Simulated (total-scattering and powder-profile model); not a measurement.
# Distances between atoms in CaFe₂O₄: the function G(r)

CaFe₂O₄ (space group Pnma, No. 62), with a = 9.243 Å, b = 3.026 Å and c = 10.723 Å (computed by DFT). G(r) = 4πr(ρ(r) − ρ₀) was simulated for neutrons from the atoms' positions and thermal motion, cut at Q = 18 Å⁻¹ as a measurement would be.

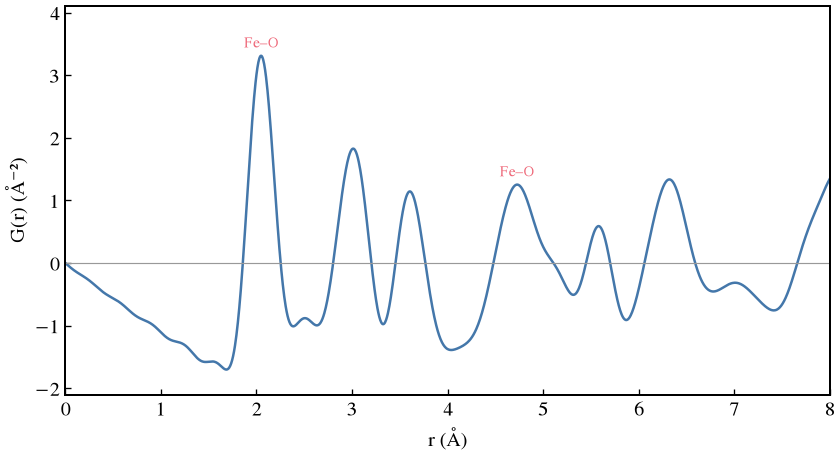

Fe–O pairs make the first peak, at 2.05 Å. In the structure Fe has on average six O neighbours at 1.97 to 2.09 Å. Ca–O pairs at 2.36 to 2.57 Å lie under the same peak or beside it. Next come O–O pairs at 2.66 to 3.03 Å, Ca–Fe pairs at 2.98 to 3.04 Å, Ca–Ca pairs at 3.03 Å and Fe–Fe pairs at 3.03 to 3.08 Å. The crystal is a sphere 24 Å across. Pairs farther apart than that don't exist, so G(r) dies out towards it.

```
 pair  distance (Å)  neighbours per first atom
 Fe–O  1.97 to 2.09                          6
 Ca–O  2.36 to 2.57                          8
  O–O  2.66 to 3.03                        9.5
Ca–Fe  2.98 to 3.04                          2
Ca–Ca          3.03                          2
Fe–Fe  3.03 to 3.08                          4
  O–O          3.17                          1
```
